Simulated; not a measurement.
**Magnetocrystalline anisotropy of GdCo5**

Aim: the direction that the moments of GdCo5 prefer, and how far the answer is converged.

Calculated with an electronic-structure code; PBEsol with U = 6 eV on Gd f; plane-wave spin-polarised DFT, collinear, default PAW files, self-consistent single point.

In doubt: warnings of the run leave room for a lower electronic state (in some of the runs), so energies may not be the lowest and differences between runs may mislead.

## 1. The starting structure

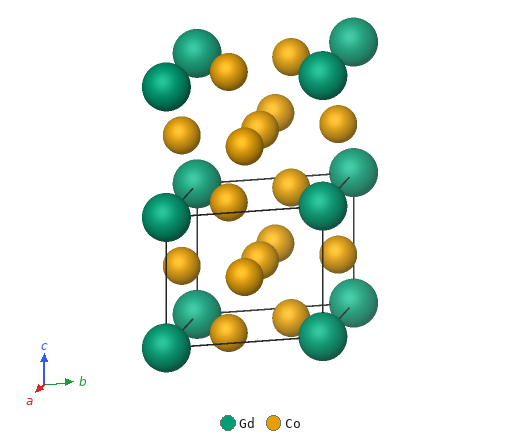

The cell as given, slightly off an axis (gadolinium teal, cobalt orange). 1×1×2 cells are drawn. Some periodic images of atoms are drawn too.

## 2. Self-consistent state

The anisotropy is taken about the ferrimagnetic state from the start «ferro ++++++», the lowest with moments of 2 typed orders that finished (3 did not); other orders were not tried. Wavevectors q are in fractions of the reciprocal vectors of the smallest cell of the crystal, not of the conventional one.

input.yaml

```yaml
crystal:
  lattice:
    - [4.96, 0.0, 0.0]
    - [-2.48, 4.2954860028, 0.0]
    - [0.0, 0.0, 3.989]
  atoms:
    - { symbol: Gd, position: [0.0, 0.0, 0.0], spin: 7.0 }
    - { symbol: Co, position: [0.5, 0.0, 0.5], spin: 2.0 }
    - { symbol: Co, position: [0.5, 0.5, 0.5], spin: 2.0 }
    - { symbol: Co, position: [0.0, 0.5, 0.5], spin: 2.0 }
    - { symbol: Co, position: [0.3333333333, 0.6666666667, 0.0], spin: 2.0 }
    - { symbol: Co, position: [0.6666666667, 0.3333333333, 0.0], spin: 2.0 }
magnetization:
  spin_polarized: true
kpoints:
  mp_grid: { grid: [8, 8, 8] }
hamiltonian:
  xc: pbesol
  hubbard: { sites: [{ species: Gd, l: f, u_eff: 6.0 }] }
scf:
  occupations: { method: fermi_dirac, width: 0.15 }
checkpoint:
  write: ground.run
  compress: false
  write_wavefunctions: false
  write_every: 100000
```

On the command line:

```console
dft run input.yaml --threads 4 --pin off --max-ram 8192MiB --backend cpu --events-out ev --progress --plain --runs-dir out
```

Numbers of over 12 decimals in the logs are rounded to 6 here.

The log of the run:

```text
Gd: projections on atomic orbitals take those of the free atom [Kr 4d10] 4f7 5s2 5p6 5d1 6s2, of charge +0.00 (hamiltonian.pseudopotentials.projection_atoms); the dataset's partial waves leave at most 2.5e-4 of an orbital's norm unspanned inside its sphere
Co: projections on atomic orbitals take those of the free atom [Ne] 3s2 3p6 3d7 4s2, of charge +0.00 (hamiltonian.pseudopotentials.projection_atoms); the dataset's partial waves leave at most 1.4e-6 of an orbital's norm unspanned inside its sphere
band count auto-derived: 73 (N_el = 103.0; filled up to band 52; 72 by the electrons, moments and atoms)
Engine: dft, aarch64-unknown-linux-gnu
Pseudopotentials: kind: paw
Pseudopotential: Gd, paw, valence charge 18, recommended cutoff 420 eV (normal), Gd.paw
Pseudopotential: Co, paw, valence charge 17, recommended cutoff 420 eV (normal), Co.paw
Functional definition: PBEsol
  exchange = pbesol_x
  correlation = pbesol_c
Crystal: 6 atoms, lattice volume = 84.988 Å³
Basis set: ecut = 420 eV, 1675 PW (Γ)
Bands: 73, of which v1, the nominal top of the filled ones, is band 52 counted from 1 (51 counted from 0)
Symmetry: 24 space group operations
Space group: P6/mmm (ITA 191), of the structure as read, at distance tolerance 4.4e-5 Å
Magnetic group: BNS 191.233 (UNI 1463), of the structure as read, at distance tolerance 4.4e-5 Å
k-points: 50 of 512
Non-local potential: Gd, projectors of the file, l = 0: 3, l = 1: 2, l = 2: 2, l = 3: 3
Non-local potential: Co, projectors of the file, l = 0: 3, l = 1: 2, l = 2: 3, l = 3: 1
PAW form: soft (Blöchl's): semilocal exchange-correlation on the pseudo side does not see the compensation charge
PAW frozen core: Gd, regenerated for the run's functional, and the local potential with it (the file was generated under x = pbe(κ = 0.804, μ = 0.219515), c = pbe(β = 0.066725))
PAW frozen core: Co, regenerated for the run's functional, and the local potential with it (the file was generated under x = pbe(κ = 0.804, μ = 0.219515), c = pbe(β = 0.066725))
PAW one-centre angular grid: Gd, 590 points (default); XC on 64 Gauss nodes
PAW one-centre angular grid: Co, 590 points (default); XC on 64 Gauss nodes
Initial density: superposition of atomic densities (chi_scale 0.1, normalization cell, long waves kept (reshape's long-wave potential 0.00 eV rms))
Starting moments: Σ|m| = 10 μB on 5 of 6 sites
Initial wavefunctions: pseudopotential atomic-orbital guess
Functional: x = pbesol(κ = 0.804, μ = 0.123457), c = pbesol(β = 0.046)
SCF iter   1: F=—  HF=-34693.770940 eV  |F-HF|=—  |Δ(HF+E_count)|=         —  Δρ=8.47e-2 (↑8.13e-2 ↓8.47e-2)  dr2=1.29e1  dr2_m=8.25e-1  M=15.001 μB ∫|m|=15.251 μB  β_m=0.30  ethr=3.10e-3  ⟨swp⟩=5.5  Hψ=23114  notcnv=0  defer=78
preconditioner: auto → Kerker (q_TF=auto, 2.817 Å⁻¹)  [metal: Δε(μ)=0.005 eV  Ē_g=9.567 eV  σ=0.150 eV  W_gap=0.01  n_scr=26 (ndim 8)  ℏωp=31.5 eV  f_vac=0.000  D(μ)=8.49/eV (n_scr^D=118)]
spin=Collinear: Kerker preconditioning applied to the charge; magnetization (m = ρ↑ − ρ↓) channel mixes plain (no charge-response kernel on spin).
SCF iter   2: F=—  HF=-34693.162694 eV  |F-HF|=—  |Δ(HF+E_count)|=   6.08e-1  Δρ=1.06e-1 (↑3.15e-2 ↓1.06e-1)  dr2=1.13e1  dr2_m=1.64e0  M=14.480 μB ∫|m|=14.876 μB  β_m=0.27  ethr=3.10e-3  ⟨swp⟩=2.6  Hψ=13605  notcnv=0
SCF iter   3: F=—  HF=-34693.195960 eV  |F-HF|=—  |Δ(HF+E_count)|=   3.33e-2  Δρ=9.86e-2 (↑3.02e-2 ↓9.86e-2)  dr2=1.04e1  dr2_m=1.51e0  M=14.369 μB ∫|m|=14.770 μB  β_m=0.22  ethr=3.10e-3  ⟨swp⟩=2.1  Hψ=11101  notcnv=0
SCF iter   4: F=—  HF=-34693.009224 eV  |F-HF|=—  |Δ(HF+E_count)|=   1.87e-1  Δρ=3.24e-2 (↑1.96e-2 ↓3.24e-2)  dr2=1.05e0  dr2_m=3.29e-1  M=14.423 μB ∫|m|=14.879 μB  β_m=0.11  ethr=3.10e-3  ⟨swp⟩=2.0  Hψ=9201  notcnv=0
[...]
spin=Collinear: Kerker preconditioning applied to the charge; magnetization (m = ρ↑ − ρ↓) channel mixes plain (no charge-response kernel on spin).
[...]
SCF iter  11: F=—  HF=-34693.574555 eV  |F-HF|=—  |Δ(HF+E_count)|=   2.63e-2  Δρ=6.72e-2 (↑6.72e-2 ↓2.13e-2)  dr2=4.97e0  dr2_m=5.89e-1  M=0.437 μB ∫|m|=15.046 μB  β_m=0.11  ethr=2.98e-5  ⟨swp⟩=2.0  Hψ=15358  notcnv=0  defer=340
SCF iter  12: F=—  HF=-34693.423523 eV  |F-HF|=—  |Δ(HF+E_count)|=   1.51e-1  Δρ=1.03e-2 (↑1.03e-2 ↓1.00e-2)  dr2=2.14e-2  dr2_m=7.45e-2  M=0.228 μB ∫|m|=15.337 μB  β_m=0.44  ethr=2.98e-5  ⟨swp⟩=2.0  Hψ=14218  notcnv=0  defer=139
SCF iter  13: F=—  HF=-34693.439008 eV  |F-HF|=—  |Δ(HF+E_count)|=   1.55e-2  Δρ=5.30e-3 (↑5.30e-3 ↓2.17e-3)  dr2=1.72e-2  dr2_m=8.16e-3  M=0.080 μB ∫|m|=15.674 μB  β_m=0.82  ethr=1.28e-5  ⟨swp⟩=2.0  Hψ=11049  notcnv=0  defer=134
SCF iter  14: F=—  HF=-34693.439777 eV  |F-HF|=—  |Δ(HF+E_count)|=   7.69e-4  Δρ=1.61e-3 (↑1.61e-3 ↓1.26e-3)  dr2=2.95e-4  dr2_m=1.54e-3  M=0.043 μB ∫|m|=15.715 μB  β_m=0.81  ethr=1.03e-5  ⟨swp⟩=1.0  Hψ=7621  notcnv=0  defer=132
SCF iter  15: F=—  HF=-34693.440037 eV  |F-HF|=—  |Δ(HF+E_count)|=   2.60e-4  Δρ=3.85e-4 (↑3.85e-4 ↓2.95e-4)  dr2=2.44e-4  dr2_m=9.09e-6  M=0.021 μB ∫|m|=15.757 μB  β_m=0.80  ethr=1.76e-7  ⟨swp⟩=2.0  Hψ=11132  notcnv=0  defer=132
SCF iter  16: F=—  HF=-34693.440020 eV  |F-HF|=—  |Δ(HF+E_count)|=   1.75e-5  Δρ=1.89e-4 (↑1.89e-4 ↓7.92e-5)  dr2=3.90e-5  dr2_m=3.35e-6  M=0.019 μB ∫|m|=15.760 μB  β_m=0.78  ethr=1.45e-7  ⟨swp⟩=1.5  Hψ=7701  notcnv=0  defer=132
SCF iter  17: F=—  HF=-34693.440015 eV  |F-HF|=—  |Δ(HF+E_count)|=   4.33e-6  Δρ=1.39e-4 (↑1.39e-4 ↓2.42e-5)  dr2=1.84e-5  dr2_m=2.95e-6  M=0.019 μB ∫|m|=15.759 μB  β_m=0.78  ethr=2.33e-8  ⟨swp⟩=2.3  Hψ=10700  notcnv=0  defer=132
SCF iter  18: F=—  HF=-34693.440015 eV  |F-HF|=—  |Δ(HF+E_count)|=   3.77e-7  Δρ=4.26e-5 (↑4.26e-5 ↓2.77e-5)  dr2=2.75e-6  dr2_m=2.50e-7  M=0.018 μB ∫|m|=15.760 μB  β_m=0.89  ethr=1.10e-8  ⟨swp⟩=1.0  Hψ=7311  notcnv=0  defer=132
SCF iter  19: F=—  HF=-34693.440015 eV  |F-HF|=—  |Δ(HF+E_count)|=   1.05e-7  Δρ=6.45e-6 (↑6.45e-6 ↓6.28e-6)  dr2=7.06e-8  dr2_m=3.07e-9  M=0.018 μB ∫|m|=15.759 μB  β_m=0.83  ethr=1.64e-9  ⟨swp⟩=1.5  Hψ=7891  notcnv=0  defer=132
SCF iter  20: F=-34693.440015 eV  HF=-34693.440015 eV  |F-HF|=2.38e-8  |Δ(HF+E_count)|=   9.60e-9  Δρ=2.97e-6 (↑2.97e-6 ↓2.04e-6)  dr2=2.74e-8  dr2_m=4.13e-10  M=0.018 μB ∫|m|=15.759 μB  ethr=4.21e-11  ⟨swp⟩=1.8  Hψ=19951  notcnv=0
SCF 1 converged in 20 iterations: F = -34693.440015 eV  dr2 = 2.74e-8
[...]
WARN: the starting moments were not kept: 5 of 6 ended reversed and 1 kept their direction, counting a site from 0.1 μB. The largest reversed, site 3 (counted from 0, in the order of the report's site_moments_mub), started with +2.0 μB and closes at -1.6e0 μB in its sphere. The net magnetisation is 1.8e-2 μB in size, at most 0.1 of the 17 μB that the starting moments add up to as vectors. The SCF closed on another ma [...]
SCF converged after 32 iterations (12 of them in the search for the orbital order of the open f shells)
Magnetization: 0.0184 μB (51.5092 up, 51.4908 down)
Absolute magnetization: 15.7600 μB (∫|ρ↑−ρ↓|, with the PAW one-centre terms)
Spin contamination: 6.5267 ħ² per cell (⟨S²⟩ above its minimum at these occupations)
Per-site moments (μB) at R_I (Å): [(7.189341, 1.181259), (-1.576653, 1.012783), (-1.576653, 1.012783), (-1.576653, 1.012783), (-1.559645, 1.012783), (-1.559645, 1.012783)]
Free energy (F): -34693.440015 eV
Harris-Foulkes:  -34693.440015 eV  (|F-HF|=2.38e-8)
Internal energy: -34692.803062 eV  (E = F + TS)
E sigma→0 (E₀):  -34693.121539 eV
Entropy (-TS):   -0.636953 eV (-106.159 meV/atom)
Fermi energy:    16.401895 eV
--- Per-component energies (eV) ---
  E_band       = -1373.661918
  E_kinetic    = 2674.758859
  E_local      = -17993.824605  (includes V_loc(G=0)·N_el)
  E_nonlocal   = 2567.705725
  E_hartree    = 7607.910167
  E_xc         = -1019.833674
  E_vxc        = -1274.091849  (∫ρ·V_xc dr)
  E_hubbard    = 0.091057  (on-site DFT+U / exact-exchange correction)
  E_vhub       = -20.879645  (the Hubbard potential's part of the band-sum identity)
  E_paw        = -13760.058298  (= ΣΔE_a)
  E_vpaw       = -2543.172671  (= ΣTr[D̂ρ^β])
  E_aug_tail   = 0.000308  (compensation charges beyond the density's cutoff)
  E_ewald      = -14771.155869
  E_core_change = 1.603267  (= ΣΔE_core)
  E_smearing   = -0.636953  (= −TS)
  E_closure    = -0.000000  (closes the sum)
  Σ components = -34693.440015   (vs F -34693.440015, Δ=0.00e0)
Occupation matrices written to <dir>
```

Elapsed: 37 s, on 4 threads of Arm Neoverse V2, shared host; peak memory 1 GiB.

Site moment by atom:

| atom | site moment (μB) |
| --- | --- |
| Gd1 | 7.19 |
| Co2 | -1.58 |
| Co3 | -1.58 |
| Co4 | -1.58 |
| Co5 | -1.56 |
| Co6 | -1.56 |

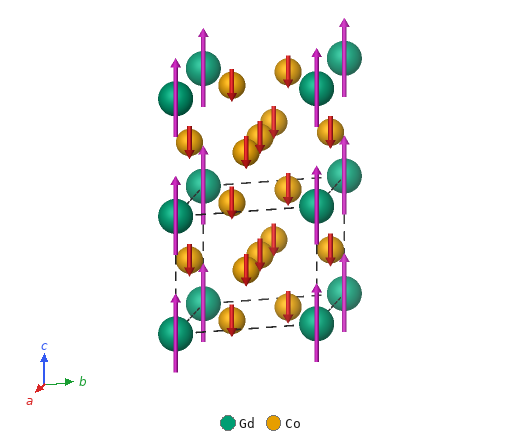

Site moment as arrows, the longest 7.19 μB. Up and down stand for the sign. Arrows give size and sign along the axis of quantisation, drawn up and down the page. Each arrow also spans its atom, so small moments look longer than they are. The two directions have two colours. 1×1×2 cells are drawn. Some periodic images of atoms are drawn too.

## 3. Anisotropy on a 6×6×6 mesh

Without spin–orbit coupling the computed energy does not depend on the moments' direction. This run adds it in second variation and turns the moments along several directions.

input.yaml

```yaml
crystal:
  lattice:
    - [4.96, 0.0, 0.0]
    - [-2.48, 4.2954860028, 0.0]
    - [0.0, 0.0, 3.989]
  atoms:
    - { symbol: Gd, position: [0.0, 0.0, 0.0], spin: 7.2 }
    - { symbol: Co, position: [0.5, 0.0, 0.5], spin: -1.6 }
    - { symbol: Co, position: [0.5, 0.5, 0.5], spin: -1.6 }
    - { symbol: Co, position: [0.0, 0.5, 0.5], spin: -1.6 }
    - { symbol: Co, position: [0.3333333333, 0.6666666667, 0.0], spin: -1.6 }
    - { symbol: Co, position: [0.6666666667, 0.3333333333, 0.0], spin: -1.6 }
magnetization:
  spin_polarized: true
kpoints:
  mp_grid: { grid: [8, 8, 8] }
hamiltonian:
  xc: pbesol
  hubbard: { sites: [{ species: Gd, l: f, u_eff: 6.0 }] }
scf:
  occupations: { method: fermi_dirac, width: 0.15 }
  lower_state_search: "off"
output:
  eigenstates:
    nscf_kmesh: { grid: [6, 6, 6] }
    top_band: c156
    magnetocrystalline_anisotropy: {}
checkpoint:
  read: ground.run
```

The log of the run:

```text
Warning: checkpoint.read: spin seed differs: saved …, current …; the loaded state replaces the seed-built initial guess (but the starting_ns of a DFT+U solve that opens without the state's occupation matrices), so the run may converge into the producing seed's basin, or, where the symmetry group that follows from this deck's starting moments and starting_ns does not hold the saved magnetisation, lose that magnetisation at its first build. Where atoms have moved since the state was saved, this difference can also decide whether moments are moved with them. A self-consistent run of this deck without the state starts from its starting moments and, under a DFT+U term, its starting_ns
[...]
Crystal: 6 atoms, lattice volume = 84.988 Å³
Basis set: ecut = 420 eV, 1675 PW (Γ)
Bands: 72, of which v1, the nominal top of the filled ones, is band 52 counted from 1 (51 counted from 0)
Symmetry: 24 space group operations
[...]
k-points: 50 of 512
[...]
Stability of the state it starts from, as read at its close in the collinear treatment: not read negative (Ritz values of 1 − χ₀K, real part plus size of imaginary part, from 0.50 to 0.52, by its mixing steps under the symmetry group of the SCF that read it); its run was given moments
[...]
SCF iter   2: F=-34693.440015 eV  HF=-34693.440015 eV  |F-HF|=3.00e-9  |Δ(HF+E_count)|=   1.95e-8  Δρ=1.34e-6 (↑1.19e-6 ↓1.34e-6)  dr2=7.51e-9  dr2_m=4.06e-11  M=0.018 μB ∫|m|=15.759 μB  ethr=2.54e-11  ⟨swp⟩=6.8  Hψ=24078  notcnv=0
SCF 1 converged in 2 iterations: F = -34693.440015 eV  dr2 = 7.51e-9
[...]
NSCF: frozen V_eff on 28 k-points
Magnetocrystalline anisotropy: 0 of 28 k-points coupled
Magnetocrystalline anisotropy: 25 of 28 k-points coupled
Magnetocrystalline anisotropy: 28 of 28 k-points coupled
SCF converged after 2 iterations
Magnetization: 0.0184 μB (51.5092 up, 51.4908 down)
Absolute magnetization: 15.7600 μB (∫|ρ↑−ρ↓|, with the PAW one-centre terms)
[...]
Per-site moments (μB) at R_I (Å): [(7.189338, 1.181259), (-1.576647, 1.012783), (-1.576647, 1.012783), (-1.576647, 1.012783), (-1.559643, 1.012783), (-1.559643, 1.012783)]
Free energy (F): -34693.440015 eV
[...]
Internal energy: -34692.803061 eV  (E = F + TS)
E sigma→0 (E₀):  -34693.121538 eV
Entropy (-TS):   -0.636954 eV (-106.159 meV/atom)
Fermi energy:    16.401861 eV
[...]
--- Band table (eV; the first three rows and the last of 100) ---
  k-point 0 ↑: bands = [... 48 lower, 16.0681, 16.3479, 16.3479, 16.6001, 16.6333, 16.6333, 17.6329, 17.6329, ... 16 higher]
  k-point 1 ↑: bands = [... 48 lower, 16.1981, 16.3364, 16.3364, 16.5926, 16.6490, 16.6490, 17.1742, 17.3648, ... 16 higher]
  k-point 2 ↑: bands = [... 48 lower, 16.3120, 16.3120, 16.4561, 16.4561, 16.5747, 16.6920, 16.6920, 16.7860, ... 16 higher]
  k-point 49 ↓: bands = [... 48 lower, 15.2569, 15.5048, 15.7123, 16.3850, 16.5483, 17.3701, 17.9664, 19.9507, ... 16 higher]
Occupation matrices written to <dir>
```

Wall time 78 s (4 threads); peak memory 1.2 GiB; 5.1 min of CPU time.

Numbers from this step:

```yaml
free_energy: -34693.4400 eV
magnetization: 0.0184 μB
symmetry_operations: 24
final_state: ferrimagnetic
electrons_in_the_hubbard_shells: 7.021 electrons
kernel_scale: 1.010
goldstone_residual: 0.006031
uniaxial_constants_k1_k2: 0.9647, -0.002256 meV
k1_k2_by_tetrahedra: 1.243, -0.2567 meV
```

Force theorem, second variation; meV a cell from the first direction. Anisotropy, by row:

| x | y | z | energy (meV) | energy tetrahedra (meV) | beyond first order (meV) | spread (meV) | spread tetrahedra (meV) | on atom Gd1 (meV) | on atom Co2 (meV) | on atom Co3 (meV) | on atom Co4 (meV) | on atom Co5 (meV) |
| --- | --- | --- | --- | --- | --- | --- | --- | --- | --- | --- | --- | --- |
| 0 | 0 | 1 | 0 | 0 | 0.1757 | 0 | 0 | 0 | 0 | 0 | 0 | 0 |
| 1 | 0 | 0 | 0.9625 | 0.9877 | 0.1708 | 0.1835 | 1.618 | 0.2072 | 0.08241 | 0.07657 | 0.07657 | 0.2538 |
| 0.866 | 0.5 | 0 | 0.9625 | 0.9848 | 0.1708 | 0.1835 | 1.617 | 0.2073 | 0.08049 | 0.08049 | 0.07456 | 0.2538 |
| 0.7071 | 0 | 0.7071 | 0.4818 | 0.5575 | 0.1693 | 0.09155 | 0.8457 | 0.1038 | 0.04121 | 0.03821 | 0.03821 | 0.1275 |

Energies count from the first direction. The columns «spread» are the scatter between sub-meshes. A cell here is the cell of the run, with 6 atoms. «Beyond first order» is the run's estimate of what its approximation leaves out. The last columns give the parts found on single atoms (the first five of 6), which need not add up to the whole.

The directions spread over 0.962 meV a cell, the easiest of those tried, (0.00, 0.00, 1.00), lying 0° from the conventional c axis. The largest of the run's measures of uncertainty (scatter between sub-meshes where computed, gap between the sums, terms beyond first order) is 1.62 meV.

## 4. Anisotropy on a 12×12×12 mesh

Differences of this size are sensitive to the sampling, so the pass is repeated on another mesh.

input.yaml, as its differences from that of step 3:

```diff
@@ -24,3 +24,3 @@
   eigenstates:
-    nscf_kmesh: { grid: [6, 6, 6] }
+    nscf_kmesh: { grid: [12, 12, 12] }
     top_band: c156
```

The log of the run:

```text
[...]
Crystal: 6 atoms, lattice volume = 84.988 Å³
Basis set: ecut = 420 eV, 1675 PW (Γ)
Bands: 72, of which v1, the nominal top of the filled ones, is band 52 counted from 1 (51 counted from 0)
Symmetry: 24 space group operations
[...]
k-points: 50 of 512
[...]
SCF iter   2: F=-34693.440015 eV  HF=-34693.440015 eV  |F-HF|=3.00e-9  |Δ(HF+E_count)|=   1.95e-8  Δρ=1.34e-6 (↑1.19e-6 ↓1.34e-6)  dr2=7.51e-9  dr2_m=4.06e-11  M=0.018 μB ∫|m|=15.759 μB  ethr=2.54e-11  ⟨swp⟩=6.8  Hψ=24078  notcnv=0
SCF 1 converged in 2 iterations: F = -34693.440015 eV  dr2 = 7.51e-9
[...]
Magnetocrystalline anisotropy: 0 of 133 k-points coupled
Magnetocrystalline anisotropy: 25 of 133 k-points coupled
[...]
Magnetocrystalline anisotropy: 133 of 133 k-points coupled
SCF converged after 2 iterations
Magnetization: 0.0184 μB (51.5092 up, 51.4908 down)
Absolute magnetization: 15.7600 μB (∫|ρ↑−ρ↓|, with the PAW one-centre terms)
[...]
Per-site moments (μB) at R_I (Å): [(7.189338, 1.181259), (-1.576647, 1.012783), (-1.576647, 1.012783), (-1.576647, 1.012783), (-1.559643, 1.012783), (-1.559643, 1.012783)]
Free energy (F): -34693.440015 eV
[...]
Internal energy: -34692.803061 eV  (E = F + TS)
E sigma→0 (E₀):  -34693.121538 eV
Entropy (-TS):   -0.636954 eV (-106.159 meV/atom)
Fermi energy:    16.401861 eV
[...]
--- Band table (eV; the first three rows and the last of 100) ---
  k-point 0 ↑: bands = [... 48 lower, 16.0681, 16.3479, 16.3479, 16.6001, 16.6333, 16.6333, 17.6329, 17.6329, ... 16 higher]
  k-point 1 ↑: bands = [... 48 lower, 16.1981, 16.3364, 16.3364, 16.5926, 16.6490, 16.6490, 17.1742, 17.3648, ... 16 higher]
  k-point 2 ↑: bands = [... 48 lower, 16.3120, 16.3120, 16.4561, 16.4561, 16.5747, 16.6920, 16.6920, 16.7860, ... 16 higher]
  k-point 49 ↓: bands = [... 48 lower, 15.2569, 15.5048, 15.7123, 16.3850, 16.5483, 17.3701, 17.9664, 19.9507, ... 16 higher]
Occupation matrices written to <dir>
```

It took 3.3 min on 4 threads; peak memory 2.6 GiB; 13 min of CPU time.

Numbers from this step:

| Property | Result |
| --- | --- |
| free energy | -34693.4400 eV |
| magnetization | 0.0184 μB |
| symmetry operations | 24 |
| final state | ferrimagnetic |
| electrons in the Hubbard shells | 7.021 electrons |
| kernel scale | 1.011 |
| Goldstone residual | 0.006083 |
| uniaxial constants K1, K2 | 0.9367, -0.002166 meV |
| K1, K2 by tetrahedra | 0.9530, 0.008436 meV |

Force theorem, second variation; meV a cell from the first direction. Anisotropy, by row:

| x | y | z | energy (meV) | energy tetrahedra (meV) | beyond first order (meV) | spread (meV) | spread tetrahedra (meV) | on atom Gd1 (meV) | on atom Co2 (meV) | on atom Co3 (meV) | on atom Co4 (meV) | on atom Co5 (meV) |
| --- | --- | --- | --- | --- | --- | --- | --- | --- | --- | --- | --- | --- |
| 0 | 0 | 1 | 0 | 0 | 0.1748 | 0 | 0 | 0 | 0 | 0 | 0 | 0 |
| 1 | 0 | 0 | 0.9346 | 0.9632 | 0.1704 | 0.07374 | 0.514 | 0.2159 | 0.07638 | 0.07178 | 0.07178 | 0.2444 |
| 0.866 | 0.5 | 0 | 0.9346 | 0.9596 | 0.1704 | 0.07374 | 0.5131 | 0.216 | 0.07488 | 0.07488 | 0.07017 | 0.2444 |
| 0.7071 | 0 | 0.7071 | 0.4678 | 0.4788 | 0.1691 | 0.03713 | 0.2921 | 0.1081 | 0.03822 | 0.03579 | 0.03579 | 0.1227 |

The directions spread over 0.935 meV a cell, the easiest of those tried, (0.00, 0.00, 1.00), lying 0° from the conventional c axis. The largest of the run's measures of uncertainty (scatter between sub-meshes where computed, gap between the sums, terms beyond first order) is 0.514 meV.

## 5. The meshes together

| mesh | range of energies (meV a cell) | easiest, from c (°) | time |
| --- | --- | --- | --- |
| 6×6×6 | 0.962 | 0 | 78 s |
| 12×12×12 | 0.935 | 0 | 3.3 min |

## 6. Outcome

- easiest direction tried: (0.00, 0.00, 1.00)
- angle of the lowest from c: 0°
- spread of the directions' energies: 0.935 meV a cell

In words: On the finest mesh the easiest of the directions tried lies 0° from the c axis, and turning to the hardest one tried costs 0.935 meV a cell of 6 atoms; the run's largest measure of uncertainty is 0.514 meV. Between the last two meshes the direction of the smeared sum stays and the size goes from 0.962 to 0.935 meV.

**Limits.** The anisotropy of a 4f magnet from one run is uncertain in size and perhaps in sign, even with a half-filled shell. The anisotropy from dipole–dipole forces, which matters for large moments, is not included. The cell is a database entry; whether it is the phase that this substance takes at low temperature was not checked, so the results belong to this structure alone. The 4f shell is half filled, so it carries no orbital moment to first order.

[Logs and program files are shortened in this print: banners, set-up blocks, solver, clock and traceback lines can be left out without a mark of their own.]

[Logs are printed without paths, hosts, clocks, repeated set-up lines and the standing remarks that a program may print on its own settings, such as how far it seeks lower states.]

[Hosts, paths, dates, database ids (printed as entryN), source tags and the programs' standing remarks are cut or masked in the printed files.]

[Where a cell is said to come from a database of computed structures, the database is the Materials Project.]
